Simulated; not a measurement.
# Magnetic order in a calculation of CuPbH₂SO₆

Linarite (CuPbH₂SO₆) in the monoclinic space group P2₁/m. Collinear spins, PBEsol+U. Arrows show the moments; their direction in space is only a way to draw them. Other atoms are drawn small. Thin lines mark a cell that repeats in the calculation.

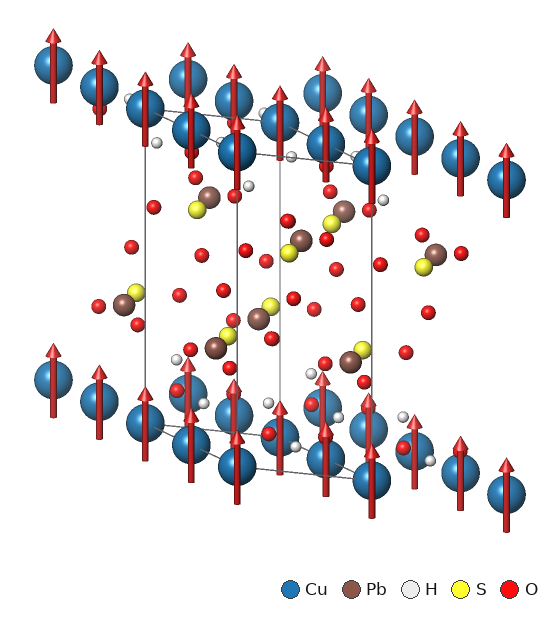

The Cu atoms carry 0.66 μB each, as the program attributes them to the atoms. All Cu moments point the same way: the order is ferromagnetic. One run doesn't tell whether another order has a lower energy.

Run time: 5.5 s on 1 × NVIDIA GB200 (shared by up to 2 runs) with 32 threads of Arm Neoverse V2, shared host (SCF, PBEsol+U, spin-polarised, CuH2PbSO6, 22 atoms, k-mesh 6×6×4, cutoff 420 eV).
